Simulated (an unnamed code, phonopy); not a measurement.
# How LiH (Fm-3m) expands on warming, part 3 of 4

How much does LiH expand with temperature?

Measurements to reproduce:
- heat capacity C_P per formula unit 28.1 J/mol/K and bulk modulus 33.7 GPa near room temperature (given in “High-Throughput Prediction of Finite-Temperature Properties using the Quasi-Harmonic Approximation”, 2016, arXiv:1603.06924)

unnamed code; DFT LDA, scalar-relativistic, plane waves, PAW (the session's first sound run).

So far, isothermal bulk modulus at 298 K (GPa): step 6 (phonons on strained cells, functional LDA, q-mesh 2×2×2) 33.6.

The database entry behind the starting cell differs from later determinations by our own check (the deuteride, about 0.2 % short), so it need not match the best structure at ambient conditions.

## Step 7: Free-energy fit

This step: DFT LDA, scalar-relativistic, plane waves, PAW (phonopy 4.10.0).

This step gave:

| Property | Result |
| --- | --- |
| volume expansion coefficient at 300 K | 98.06 1e-6/K |
| isothermal bulk modulus at 300 K | 33.55 GPa |
| C_P at 300 K | 14.42 J/mol-atom/K |
| Grüneisen parameter at 300 K | 1.141 |

Table of energy (each curve on its own zero) by volume; values in meV/atom:

| volume (Å³/atom) | static | F at 0 K | F at 300 K | F at 500 K |
| --- | --- | --- | --- | --- |
| 7.464 | 0 | 6.76 | 8.01 | 10.3 |
| 7.577 | 0.22 | 5.25 | 6.22 | 7.95 |
| 7.667 | 0.68 | 4.35 | 5.09 | 6.4 |
| 7.875 | 2.66 | 3.29 | 3.48 | 3.78 |
| 8.088 | 5.91 | 3.52 | 3.12 | 2.38 |
| 8.308 | 10.4 | 4.99 | 3.96 | 2.11 |
| 8.533 | 16.0 | 7.65 | 5.93 | 2.93 |

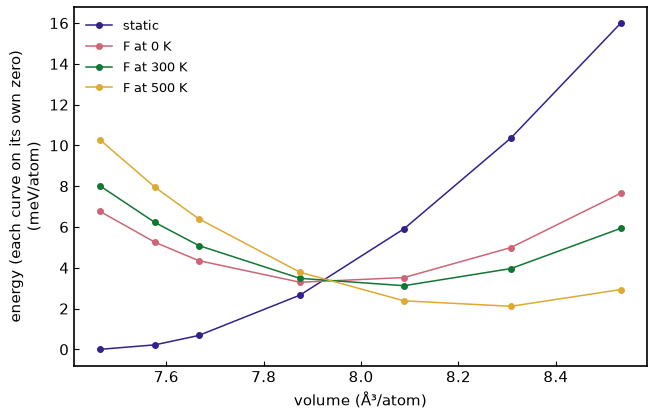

Energy (each curve on its own zero) against volume.

Phonopy-qha, vinet fit of F(V) at each temperature. Qha vinet, by row:

| T (K) | fitted volume (Å³/atom) | alpha_V (1e-6/K) | B_T (GPa) | C_P (J/mol-atom/K) | Grueneisen |
| --- | --- | --- | --- | --- | --- |
| 75 | 7.943 | 9.34 | 35.87 | 1.299 | 1.231 |
| 100 | 7.946 | 19.49 | 35.78 | 2.842 | 1.164 |
| 125 | 7.951 | 30.82 | 35.64 | 4.542 | 1.155 |
| 150 | 7.958 | 41.94 | 35.45 | 6.196 | 1.154 |
| 175 | 7.968 | 52.52 | 35.21 | 7.764 | 1.153 |
| 200 | 7.979 | 62.57 | 34.94 | 9.249 | 1.151 |
| 225 | 7.993 | 72.13 | 34.63 | 10.66 | 1.148 |
| 250 | 8.008 | 81.23 | 34.3 | 11.99 | 1.146 |
| 275 | 8.025 | 89.87 | 33.93 | 13.25 | 1.143 |
| 300 | 8.044 | 98.06 | 33.55 | 14.42 | 1.141 |
| 325 | 8.065 | 105.8 | 33.14 | 15.52 | 1.14 |
| 350 | 8.087 | 113.2 | 32.71 | 16.53 | 1.14 |
| 375 | 8.11 | 120.2 | 32.27 | 17.48 | 1.14 |
| 400 | 8.136 | 126.9 | 31.81 | 18.35 | 1.14 |
| 425 | 8.162 | 133.3 | 31.34 | 19.16 | 1.141 |
| 450 | 8.19 | 139.6 | 30.85 | 19.92 | 1.143 |
| 475 | 8.219 | 145.6 | 30.36 | 20.62 | 1.145 |

The volume expansion coefficient by temperature; values in 1e-6/K:

| temperature (K) | phonopy-qha, Vinet | unnamed code's own study |
| --- | --- | --- |
| 75 | 9.34 | 8.7 |
| 100 | 19.5 | 19.4 |
| 125 | 30.8 | 30.9 |
| 150 | 41.9 | 42.0 |
| 175 | 52.5 | 52.6 |
| 200 | 62.6 | 62.6 |
| 225 | 72.1 | 72.2 |
| 250 | 81.2 | 81.3 |
| 275 | 89.9 | 89.9 |
| 300 | 98.1 | 98.1 |
| 325 | 106 | 106 |
| 350 | 113 | 113 |
| 375 | 120 | 120 |
| 400 | 127 | 127 |
| 425 | 133 | 133 |
| 450 | 140 | 139 |
| 475 | 146 | 146 |

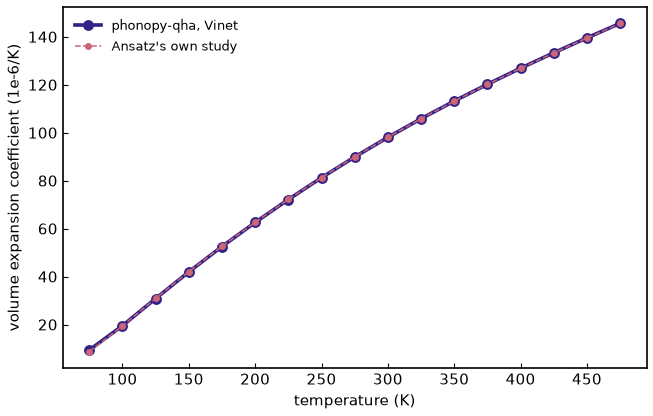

Volume expansion coefficient, plotted against temperature.

The fit gives a volume expansion of 98.1 × 10⁻⁶/K at 300 K, against 97.5 at 298 K from the study itself, whose static fit uses more cells.

## Step 8: The quasi-harmonic study, q-mesh 4×4×4

Thermal expansion follows from how the free energy of the vibrations (and of the electrons in a metal) changes with strain, so the program makes strained cells, their phonons and a fit in one run.

This step: DFT LDA, scalar-relativistic, plane waves, PAW (unnamed code).

The input, input.yaml:

```yaml
crystal:
  lattice:
    - [0.0, 1.9544637562, 1.9544637562]
    - [1.9544637562, 0.0, 1.9544637562]
    - [1.9544637562, 1.9544637562, 0.0]
  atoms:
    - { symbol: Li, position: [0.0, 0.0, 0.0] }
    - { symbol: H, position: [0.5, 0.5, 0.5] }
kpoints:
  mp_grid: { grid: [12, 12, 12] }
hamiltonian:
  xc: lda
scf:
  occupations: { method: fixed }
output:
  eigenvalues: true
phonons:
  method: dfpt
  qmesh: [4, 4, 4]
  temperatures: { t_max: 500.0, t_step: 25 }
  thermal_expansion: {}
```

Started as:

```sh
$ dft run input.yaml --threads 4 --pin off --max-ram 16384MiB --backend cpu --events-out ev --progress --plain --runs-dir out
```

The program printed:

```text
[...]
Crystal: 2 atoms, lattice volume = 14.932 Å³
Basis set: ecut = 487.2 eV, 339 PW (Γ), exchange–correlation on 40×40×40 points (8 copies of the dense FFT grid, shifted against one another)
Bands: 6, of which v1, the nominal top of the filled ones, is band 2 counted from 1 (1 counted from 0)
Symmetry: 48 space group operations
[...]
k-points: 72 of 1728
[...]
SCF iter   1: F=—  HF=-218.225796 eV  |F-HF|=—  |Δ(HF+E_count)|=         —  Δρ=1.26e-2  dr2=1.48e-2  ethr=1.77e-3  ⟨swp⟩=3.4  Hψ=2895  notcnv=0  defer=123
[...]
SCF iter   6: F=-218.215835 eV  HF=-218.215835 eV  |F-HF|=1.14e-13  |Δ(HF+E_count)|=  3.76e-11  Δρ=1.10e-7  dr2=6.71e-13  ethr=1.00e-12  ⟨swp⟩=5.3  Hψ=1398  notcnv=0
SCF 1 converged in 6 iterations: F = -218.215835 eV  dr2 = 6.71e-13
[...]
relax step   1: F+E_penalty+E_count = -218.21583547 eV  Δ(F+E_penalty+E_count) = +0.000e0 eV  max|allowed force component| = 5.043e-31 eV/Å  Δτ_max = 0.0000 Å  (6 SCF iters, accepted)
SCF converged after 6 iterations
Free energy (F): -218.215835 eV
[...]
Internal energy: -218.215835 eV  (E = F + TS)
E sigma→0 (E₀):  -218.215835 eV
Fermi energy:    1.142643 eV
[...]
--- Stress (GPa, compression-positive) ---
       -0.015106       0.000000       0.000000
        0.000000      -0.015106       0.000000
        0.000000       0.000000      -0.015106
  P = ⅓ Tr σ = -0.0151 GPa (-0.151 kbar)
--- Band table (eV; the first three rows and the last of 72) ---
[...]
── thermal expansion: 3 new cells, 3 in all ──
thermal expansion: relaxation of cell 2
thermal expansion: relaxation of cell 3
── thermal expansion: 2 new cells, 5 in all ──
thermal expansion: relaxation of cell 4
thermal expansion: lower-state search of cell 4
thermal expansion: phonons of cell 4
thermal expansion: relaxation of cell 5
thermal expansion: phonons of cell 5
── thermal expansion: 8 new cells, 13 in all ──
thermal expansion: relaxation of cell 6
thermal expansion: relaxation of cell 7
thermal expansion: relaxation of cell 8
thermal expansion: relaxation of cell 9
thermal expansion: relaxation of cell 10
thermal expansion: relaxation of cell 11
thermal expansion: relaxation of cell 12
thermal expansion: relaxation of cell 13
thermal expansion: phonons of cell 6
thermal expansion: phonons of cell 7
thermal expansion: phonons of cell 8
thermal expansion: phonons of cell 9
thermal expansion: phonons of cell 10
--- Relaxed structure (1 steps of the walk, 1 accepted, 0 SCFs on fresh bases) ---
  F+E_penalty+E_count = -218.21583547 eV   max|allowed force component| = 5.043e-31 eV/Å
  atoms:
    - { symbol: Li, position: [0.0, 0.0, 0.0] }
    - { symbol: H, position: [0.5, 0.5, 0.5] }
--- Thermal expansion: 13 cells in 3 rounds, 0 GPa ---
  no lower state was reached at cell 4
  without vibrations: a 2.76368, b 2.76368, c 2.76368 Å, V 14.9261 Å³, B 40.62 GPa
  at 0 K: a 2.82144, b 2.82144, c 2.82144 Å, V 15.8817 Å³, B 35.90 GPa
  zero-point expansion: a +2.090, b +2.090, c +2.090, V +6.402 %
[...]
0.00    2.82144    2.82144    2.82144    15.8817 |    0.00    0.00    0.00    0.00 |   43.52 |     0.000     0.000 |    35.90    35.90
    50.00    2.82146    2.82146    2.82146    15.8820 |    0.72    0.72    0.72    2.16 |   52.21 |     0.643     0.643 |    35.89    35.89
   100.00    2.82194    2.82194    2.82194    15.8901 |    6.92    6.92    6.92   20.75 |   62.84 |     5.955     5.940 |    35.75    35.84
   150.00    2.82347    2.82347    2.82347    15.9160 |   14.70   14.70   14.70   44.11 |   73.18 |    12.631    12.532 |    35.39    35.67
   200.00    2.82605    2.82605    2.82605    15.9596 |   21.67   21.67   21.67   65.00 |   82.83 |    18.632    18.349 |    34.86    35.40
   250.00    2.82956    2.82956    2.82956    16.0192 |   27.93   27.93   27.93   83.80 |   91.92 |    24.043    23.464 |    34.19    35.03
   298.15    2.83375    2.83375    2.83375    16.0905 |   33.39   33.39   33.39  100.17 |       - |    28.694    27.724 |    33.43    34.60
   325.00    2.83640    2.83640    2.83640    16.1356 |   36.21   36.21   36.21  108.62 |  104.58 |    31.039    29.810 |    32.98    34.34
   375.00    2.84189    2.84189    2.84189    16.2295 |   41.08   41.08   41.08  123.24 |  112.47 |    34.951    33.166 |    32.07    33.80
   425.00    2.84806    2.84806    2.84806    16.3354 |   45.58   45.58   45.58  136.75 |  120.02 |    38.338    35.907 |    31.09    33.20
   475.00    2.85486    2.85486    2.85486    16.4528 |   49.85   49.85   49.85  149.55 |  127.33 |    41.298    38.135 |    30.05    32.54
   500.00    2.85850    2.85850    2.85850    16.5157 |   51.94   51.94   51.94  155.83 |  130.94 |    42.650    39.087 |    29.51    32.20
[...]
vibrations' free energy: its fit leaves 0.0000 meV an atom at the most
  the electrons' free energy at temperature is not in it: every band gap is over 0.52 eV
  free energies summed between the sampled wave vectors
[...]
the FFT grids of the static calculations differ: 20 × 20 × 20, 24 × 24 × 24
  band gaps on the cells' k-points are 2.507 to 2.684 eV
```

It took 1.8 min on 4 threads of Intel Xeon 6975P-C (Granite Rapids), shared host; peak memory 0.77 GiB.

Numbers from this step:

```
volume expansion coefficient at 298 K            : 100.2 1e-6/K
entropy at 298 K                                 : 9.772 J/mol-atom/K
isothermal bulk modulus at 298 K                 : 33.43 GPa
Grüneisen parameter at 298 K                     : 1.171
volume at 298 K                                  : 8.045 Å³/atom
principal linear expansion coefficients at 298 K : 33.39, 33.39, 33.39 1e-6/K
```

Strained cells of the study; zero-point energy where phonons were solved; the pressures are stresses at a fixed cutoff and can carry an offset from the finite basis. Expansion cells, by row:

| cell | \|a\| (Å) | \|b\| (Å) | \|c\| (Å) | V (Å³/atom) | E - E_lowest (meV/atom) | pressure, compression positive (GPa) | gap (eV) | zero-point energy (meV/atom) |
| --- | --- | --- | --- | --- | --- | --- | --- | --- |
| 1 | 2.764 | 2.764 | 2.764 | 7.466 | 0 | -0.04 | 2.54 | - |
| 2 | 2.786 | 2.786 | 2.786 | 7.646 | 0.553 | -0.971 | 2.565 | - |
| 3 | 2.742 | 2.742 | 2.742 | 7.29 | 0.53 | 0.969 | 2.514 | - |
| 4 | 2.764 | 2.764 | 2.764 | 7.464 | 0 | -0.03 | 2.539 | 117.7 |
| 5 | 2.778 | 2.778 | 2.778 | 7.577 | 0.215 | -0.622 | 2.555 | 115.9 |
| 6 | 2.789 | 2.789 | 2.789 | 7.667 | 0.682 | -1.073 | 2.567 | 114.6 |
| 7 | 2.814 | 2.814 | 2.814 | 7.876 | 2.683 | -2.024 | 2.594 | 111.5 |
| 8 | 2.839 | 2.839 | 2.839 | 8.091 | 5.956 | -2.889 | 2.619 | 108.5 |
| 9 | 2.865 | 2.865 | 2.865 | 8.312 | 10.45 | -3.673 | 2.642 | 105.5 |
| 10 | 2.89 | 2.89 | 2.89 | 8.538 | 16.13 | -4.383 | 2.665 | 102.5 |
| 11 | 2.736 | 2.736 | 2.736 | 7.244 | 0.852 | 1.247 | 2.507 | - |
| 12 | 2.75 | 2.75 | 2.75 | 7.353 | 0.212 | 0.592 | 2.523 | - |
| 13 | 2.914 | 2.914 | 2.914 | 8.745 | 22.13 | -4.956 | 2.684 | - |

Quasi-harmonic; a, b, c are the run's own cell vectors. Expansion, by row:

| T (K) | a (Å) | b (Å) | c (Å) | alpha (deg) | beta (deg) | gamma (deg) | cell volume (Å³/cell) | alpha_a (1e-6/K) | alpha_b (1e-6/K) | alpha_c (1e-6/K) | alpha_V (1e-6/K) | C_P (J/mol-atom/K) | C_V (J/mol-atom/K) | S (J/mol-atom/K) | B_T (GPa) | B_S (GPa) | Grueneisen | extrapolation | fit error (1e-6/K) |
| --- | --- | --- | --- | --- | --- | --- | --- | --- | --- | --- | --- | --- | --- | --- | --- | --- | --- | --- | --- |
| 0 | 2.821 | 2.821 | 2.821 | 60 | 60 | 60 | 15.88 | 0 | 0 | 0 | 0 | 0 | 0 | 0 | 35.9 | 35.9 | - | 0 | 0 |
| 25 | 2.821 | 2.821 | 2.821 | 60 | 60 | 60 | 15.88 | 0.04 | 0.04 | 0.04 | 0.13 | 0.021 | 0.021 | 0.006 | 35.9 | 35.9 | 1.033 | 0 | 0 |
| 50 | 2.821 | 2.821 | 2.821 | 60 | 60 | 60 | 15.88 | 0.72 | 0.72 | 0.72 | 2.16 | 0.321 | 0.321 | 0.081 | 35.89 | 35.89 | 1.154 | 0 | 0 |
| 75 | 2.822 | 2.822 | 2.822 | 60 | 60 | 60 | 15.88 | 3.19 | 3.19 | 3.19 | 9.56 | 1.38 | 1.379 | 0.385 | 35.85 | 35.88 | 1.188 | 0 | 0 |
| 100 | 2.822 | 2.822 | 2.822 | 60 | 60 | 60 | 15.89 | 6.92 | 6.92 | 6.92 | 20.75 | 2.977 | 2.97 | 0.994 | 35.75 | 35.84 | 1.195 | 0 | 0.01 |
| 125 | 2.823 | 2.823 | 2.823 | 60 | 60 | 60 | 15.9 | 10.89 | 10.89 | 10.89 | 32.68 | 4.682 | 4.659 | 1.842 | 35.6 | 35.77 | 1.196 | 0 | 0.01 |
| 150 | 2.823 | 2.823 | 2.823 | 60 | 60 | 60 | 15.92 | 14.7 | 14.7 | 14.7 | 44.11 | 6.316 | 6.266 | 2.841 | 35.39 | 35.67 | 1.194 | 0 | 0.01 |
| 175 | 2.825 | 2.825 | 2.825 | 60 | 60 | 60 | 15.94 | 18.28 | 18.28 | 18.28 | 54.85 | 7.856 | 7.767 | 3.932 | 35.14 | 35.55 | 1.191 | 0 | 0.01 |
| 200 | 2.826 | 2.826 | 2.826 | 60 | 60 | 60 | 15.96 | 21.67 | 21.67 | 21.67 | 65 | 9.316 | 9.174 | 5.077 | 34.86 | 35.4 | 1.187 | 0 | 0.02 |
| 225 | 2.828 | 2.828 | 2.828 | 60 | 60 | 60 | 15.99 | 24.88 | 24.88 | 24.88 | 74.64 | 10.7 | 10.5 | 6.255 | 34.54 | 35.22 | 1.182 | 0 | 0.02 |
| 250 | 2.83 | 2.83 | 2.83 | 60 | 60 | 60 | 16.02 | 27.93 | 27.93 | 27.93 | 83.8 | 12.02 | 11.73 | 7.452 | 34.19 | 35.03 | 1.178 | 0 | 0.02 |
| 275 | 2.832 | 2.832 | 2.832 | 60 | 60 | 60 | 16.05 | 30.83 | 30.83 | 30.83 | 92.5 | 13.26 | 12.88 | 8.656 | 33.81 | 34.82 | 1.174 | 0 | 0.03 |
| 298.1 | 2.834 | 2.834 | 2.834 | 60 | 60 | 60 | 16.09 | 33.39 | 33.39 | 33.39 | 100.2 | 14.35 | 13.86 | 9.772 | 33.43 | 34.6 | 1.171 | 0 | 0.03 |
| 300 | 2.834 | 2.834 | 2.834 | 60 | 60 | 60 | 16.09 | 33.59 | 33.59 | 33.59 | 100.8 | 14.43 | 13.94 | 9.861 | 33.4 | 34.58 | 1.17 | 0 | 0.03 |
| 325 | 2.836 | 2.836 | 2.836 | 60 | 60 | 60 | 16.14 | 36.21 | 36.21 | 36.21 | 108.6 | 15.52 | 14.9 | 11.06 | 32.98 | 34.34 | 1.168 | 0 | 0.03 |
| 350 | 2.839 | 2.839 | 2.839 | 60 | 60 | 60 | 16.18 | 38.7 | 38.7 | 38.7 | 116.1 | 16.53 | 15.79 | 12.25 | 32.53 | 34.07 | 1.166 | 0 | 0.03 |
| 375 | 2.842 | 2.842 | 2.842 | 60 | 60 | 60 | 16.23 | 41.08 | 41.08 | 41.08 | 123.2 | 17.48 | 16.58 | 13.42 | 32.07 | 33.8 | 1.165 | 0 | 0.04 |
| 400 | 2.845 | 2.845 | 2.845 | 60 | 60 | 60 | 16.28 | 43.37 | 43.37 | 43.37 | 130.1 | 18.35 | 17.3 | 14.58 | 31.59 | 33.5 | 1.164 | 0 | 0.04 |
| 425 | 2.848 | 2.848 | 2.848 | 60 | 60 | 60 | 16.34 | 45.58 | 45.58 | 45.58 | 136.8 | 19.17 | 17.95 | 15.71 | 31.09 | 33.2 | 1.165 | 0 | 0.04 |
| 450 | 2.851 | 2.851 | 2.851 | 60 | 60 | 60 | 16.39 | 47.74 | 47.74 | 47.74 | 143.2 | 19.93 | 18.54 | 16.83 | 30.58 | 32.88 | 1.166 | 0 | 0.05 |
| 475 | 2.855 | 2.855 | 2.855 | 60 | 60 | 60 | 16.45 | 49.85 | 49.85 | 49.85 | 149.6 | 20.65 | 19.07 | 17.93 | 30.05 | 32.54 | 1.168 | 0 | 0.05 |
| 500 | 2.858 | 2.858 | 2.858 | 60 | 60 | 60 | 16.52 | 51.94 | 51.94 | 51.94 | 155.8 | 21.32 | 19.54 | 19 | 29.51 | 32.2 | 1.17 | 0 | 0.05 |

Expansion coefficient against temperature; values in 1e-6/K:

| temperature (K) | volume | principal 1 |
| --- | --- | --- |
| 0 | 0 | 0 |
| 25 | 0.13 | 0.04 |
| 50 | 2.16 | 0.72 |
| 75 | 9.56 | 3.19 |
| 100 | 20.8 | 6.92 |
| 125 | 32.7 | 10.9 |
| 150 | 44.1 | 14.7 |
| 175 | 54.9 | 18.3 |
| 200 | 65 | 21.7 |
| 225 | 74.6 | 24.9 |
| 250 | 83.8 | 27.9 |
| 275 | 92.5 | 30.8 |
| 298 | 100 | 33.4 |
| 300 | 101 | 33.6 |
| 325 | 109 | 36.2 |
| 350 | 116 | 38.7 |
| 375 | 123 | 41.1 |
| 400 | 130 | 43.4 |
| 425 | 137 | 45.6 |
| 450 | 143 | 47.7 |
| 475 | 150 | 49.9 |
| 500 | 156 | 51.9 |

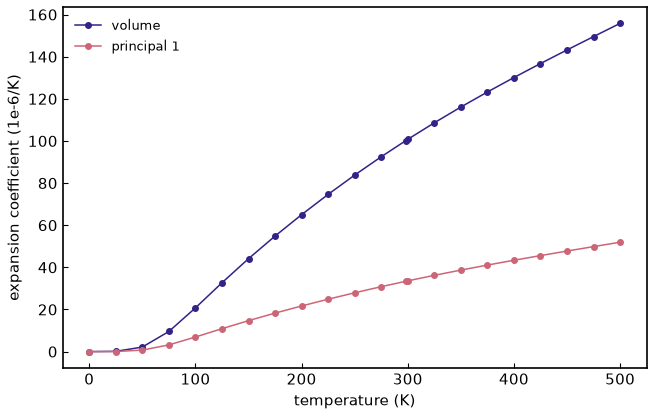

Expansion coefficient against temperature.

Changing the q-mesh (2×2×2 → 4×4×4) takes the volume expansion at 298 K from 97.5 to 100 × 10⁻⁶/K and B_T from 33.6 to 33.4 GPa.

## Step 9: Quasi-harmonic fit by phonopy

This step: DFT LDA, scalar-relativistic, plane waves, PAW (phonopy 4.10.0).

Numbers from this step:

```
volume expansion coefficient at 300 K : 100.8 1e-6/K
isothermal bulk modulus at 300 K      : 33.39 GPa
C_P at 300 K                          : 14.43 J/mol-atom/K
Grüneisen parameter at 300 K          : 1.17
```

Energy (each curve on its own zero) against volume; values in meV/atom:

| volume (Å³/atom) | static | F at 0 K | F at 300 K | F at 500 K |
| --- | --- | --- | --- | --- |
| 7.464 | 0 | 6.77 | 8.07 | 10.4 |
| 7.577 | 0.22 | 5.26 | 6.27 | 8.04 |
| 7.667 | 0.68 | 4.36 | 5.14 | 6.47 |
| 7.876 | 2.68 | 3.31 | 3.52 | 3.83 |
| 8.091 | 5.96 | 3.57 | 3.15 | 2.39 |
| 8.312 | 10.4 | 5.07 | 3.99 | 2.1 |
| 8.538 | 16.1 | 7.77 | 5.98 | 2.9 |

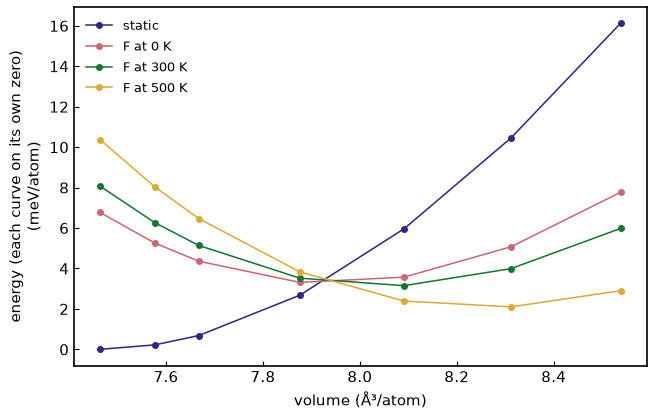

Energy (each curve on its own zero), plotted against volume.

Phonopy-qha, vinet fit of F(V) at each temperature. Qha vinet, by row:

| T (K) | fitted volume (Å³/atom) | alpha_V (1e-6/K) | B_T (GPa) | C_P (J/mol-atom/K) | Grueneisen |
| --- | --- | --- | --- | --- | --- |
| 75 | 7.942 | 10.19 | 35.86 | 1.374 | 1.267 |
| 100 | 7.945 | 20.86 | 35.76 | 2.945 | 1.201 |
| 125 | 7.95 | 32.59 | 35.6 | 4.65 | 1.192 |
| 150 | 7.958 | 44 | 35.39 | 6.292 | 1.191 |
| 175 | 7.968 | 54.76 | 35.14 | 7.84 | 1.189 |
| 200 | 7.98 | 64.93 | 34.85 | 9.305 | 1.186 |
| 225 | 7.994 | 74.59 | 34.53 | 10.7 | 1.181 |
| 250 | 8.01 | 83.77 | 34.18 | 12.01 | 1.177 |
| 275 | 8.027 | 92.49 | 33.8 | 13.26 | 1.173 |
| 300 | 8.047 | 100.8 | 33.39 | 14.43 | 1.17 |
| 325 | 8.068 | 108.7 | 32.96 | 15.52 | 1.168 |
| 350 | 8.091 | 116.2 | 32.52 | 16.53 | 1.166 |
| 375 | 8.115 | 123.3 | 32.05 | 17.47 | 1.165 |
| 400 | 8.141 | 130.2 | 31.57 | 18.35 | 1.165 |
| 425 | 8.168 | 136.8 | 31.08 | 19.17 | 1.165 |
| 450 | 8.197 | 143.3 | 30.57 | 19.93 | 1.166 |
| 475 | 8.226 | 149.6 | 30.05 | 20.65 | 1.168 |

The volume expansion coefficient by temperature; values in 1e-6/K:

| temperature (K) | phonopy-qha, Vinet | unnamed code's own study |
| --- | --- | --- |
| 75 | 10.2 | 9.56 |
| 100 | 20.9 | 20.8 |
| 125 | 32.6 | 32.7 |
| 150 | 44 | 44.1 |
| 175 | 54.8 | 54.9 |
| 200 | 64.9 | 65 |
| 225 | 74.6 | 74.6 |
| 250 | 83.8 | 83.8 |
| 275 | 92.5 | 92.5 |
| 300 | 101 | 101 |
| 325 | 109 | 109 |
| 350 | 116 | 116 |
| 375 | 123 | 123 |
| 400 | 130 | 130 |
| 425 | 137 | 137 |
| 450 | 143 | 143 |
| 475 | 150 | 150 |

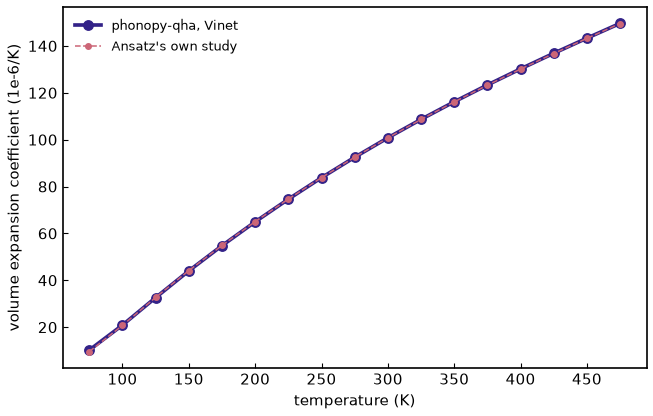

Volume expansion coefficient, plotted against temperature.

The fit gives a volume expansion of 101 × 10⁻⁶/K at 300 K, against 100 at 298 K from the study itself, whose static fit uses more cells.

(Continued in part 4 of 4.)

[Logs are printed without paths, hosts, clocks, repeated set-up lines and the standing remarks that a program may print on its own settings, such as how far it seeks lower states.]

[Hosts, paths, dates, database ids (printed as entryN), source tags and the programs' standing remarks are cut or masked in the printed files.]

[A step with changed settings may run another functional than the one named; its input shows which.]
